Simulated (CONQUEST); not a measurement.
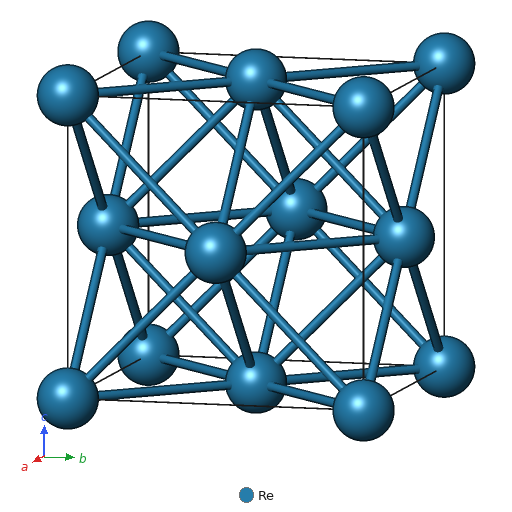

System: Re, space group Fm-3m (No. 225). The picture shows the conventional cell.

Structure:
```cif
data_structure
_symmetry_space_group_name_H-M 'P 1'
_symmetry_Int_Tables_number 1
_cell_length_a 2.7931
_cell_length_b 2.7931
_cell_length_c 3.9500
_cell_angle_alpha 90.000
_cell_angle_beta 90.000
_cell_angle_gamma 90.000
_cell_volume 30.81
loop_
_atom_site_label
_atom_site_type_symbol
_atom_site_fract_x
_atom_site_fract_y
_atom_site_fract_z
_atom_site_occupancy
Re1 Re 0.00000 0.00000 0.00000 1
Re2 Re 0.50000 0.50000 0.50000 1
```

Calculation (CONQUEST 1.3): DFT in numerical atomic orbitals with pseudopotentials, no spin polarisation; energies at scaled volumes of the given cell, shape and fractions fixed, counted from the fit's minimum, third-order Birch-Murnaghan fit. Level: RPBE.

| setting | value |
| --- | --- |
| k mesh | 7×7×5 |
| occupations | Methfessel–Paxton |
| smearing width | 0.05 eV |
| potentials | PseudoDojo NC PBE |
| program settings | basis SZP, grid points 24,24,32 |

Describe the result: the energy and pressure against volume. The volume takes the values 14.48, 14.79, 15.10, 15.41, 15.72, 16.02, 16.33 Å³/atom.

A third-order Birch–Murnaghan fit gives V0 = 15.69 Å³/atom, B0 = 328 GPa. The energy is 115 meV/atom at volume 14.48 Å³/atom and 24 meV/atom at 16.33 Å³/atom; the lowest computed point is at volume 15.72 Å³/atom (0 meV/atom), and no other minimum shows. The pressure falls from 33.05 GPa at volume 14.48 Å³/atom to −11.95 GPa at 16.33 Å³/atom, and changes sign near 15.67 Å³/atom.

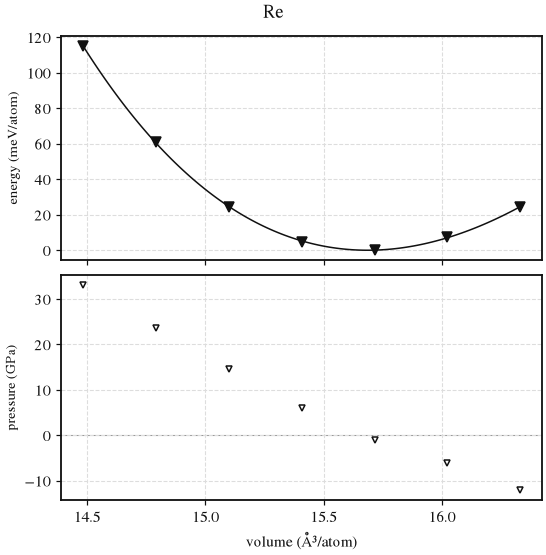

Caveats: potential of other functional; small atomic basis.

Cost: the RPBE equation of state behind this took 1.7 min of wall time on one thread of Intel Xeon 6975P-C (Granite Rapids). The host was shared with other jobs.
